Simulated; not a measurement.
# Energies of collinear orders in RbFeF₃

RbFeF₃ (space group Pm3̄m, No. 221), with a = 4.221 Å. Several collinear patterns were run to self-consistency, and a Heisenberg model was made from the exchange couplings of one of them. Level: PBEsol+U, with U = 4.5 eV on Fe d.

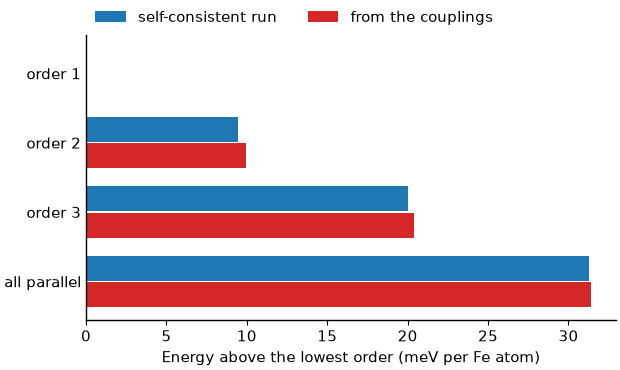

The table tells how many Fe neighbours at a given distance are antiparallel, for the strongest couplings that tell these orders apart (J in meV). Turning one neighbour from parallel to antiparallel adds 2J to the energy per atom.

```
       order  of 6 at 4.22 Å (J = −2.61)  of 12 at 5.97 Å (J = −0.03)  self-consistent (meV)  from couplings (meV)
     order 1                           6                            0                   0.00                  0.00
     order 2                           4                            8                   9.47                  9.92
     order 3                           2                            8                   20.0                  20.4
all parallel                           0                            0                   31.3                  31.4
```

Of the four collinear orders, order 1 is lowest, 9.47 meV under order 2. By the couplings that comes mainly from the neighbours at 4.22 Å, of which 6 point the other way in order 1 and 4 in order 2. The parallel order costs the most, 31.3 meV. Other patterns weren't tried. The couplings were taken from small rotations of the moments in the lowest state alone, yet they place the other orders to within 0.46 meV. In experiment too, the crystal is an antiferromagnet. The cell is a computed one from the Materials Project, not a measured one.

Measured cost of the runs behind these results (PBEsol+U, spin-polarised, RbFeF3, cutoff 420 eV), all on 8 threads of Intel Xeon at 2.70GHz, shared host:

| run | atoms | k-mesh | wall time |
| --- | --- | --- | --- |
| SCF | 5 | 6×6×6 | 34 s |
| SCF | 10 | 3×6×6 | 8.4 s |
| SCF | 10 | 6×6×3 | 6.6 s |
| SCF | 10 | 6×3×6 | 5.8 s |
| SCF, exchange couplings and bands, from a saved state | 10 | 3×6×6 | 10 min |

Each time is that of one step. Some steps read the files of earlier runs, which need not all be listed here.
